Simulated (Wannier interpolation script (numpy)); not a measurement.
# NbC: spin Hall effect against filling

Niobocarbide (NbC), cubic, space group Fm3̄m (No. 225), with a = 4.469 Å. The sum runs over 120 × 120 × 120 k-points of a Wannier model, built from a PBE run with spin–orbit coupling in Quantum ESPRESSO on 5 × 5 × 5 points, with Fermi occupations at 300 K. Here σ^z_xy means spin along z carried along x by a field along y, in units of (ħ/e) S/cm; papers that use ħ/2e print twice the number. In this cubic crystal one number holds for every such set of perpendicular axes, up to the sign.

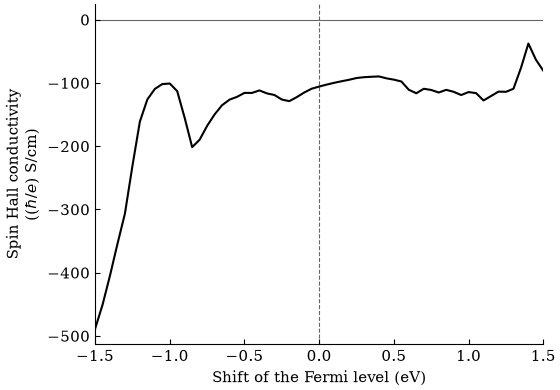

The spin Hall conductivity of the neutral crystal, at zero shift, is −106 (ħ/e) S/cm. Within 0.1 eV to either side it lies between −115 and −100 (ħ/e) S/cm. It keeps its sign over the range shown. The curve lies farthest from zero at −1.50 eV, the edge of the range, with −489 (ħ/e) S/cm. Other potentials or Wannier functions can move such values by a tenth or more. Small kinks in the curve can come from the finite mesh. The shift moves the filling alone; the bands stay those of the pure crystal. Impurity scattering (skew scattering, side jump) isn't included.

Values given without a source come from calculations.

Wall times in the study that this comes from, which may hold more runs than are used here (PBE, spin-orbit, NbC, 2 atoms, cutoff 952.4 eV), on shared hosts:

| program | run | k-mesh | hardware | wall time |
| --- | --- | --- | --- | --- |
| Quantum ESPRESSO's pw.x | SCF | 8×8×8 | 4 MPI ranks of Arm Neoverse V1 | 13 s |
| Quantum ESPRESSO's pw.x | states at fixed density | 5×5×5 | 4 MPI ranks of Arm Neoverse V1 | 67 s |
| Wannier interpolation script | sums over meshes up to 120×120×120 | 5×5×5 | 4 threads of Arm Neoverse V1 | 55 s |

Each time is that of one step. Some steps read the files of earlier runs, which need not all be listed here.
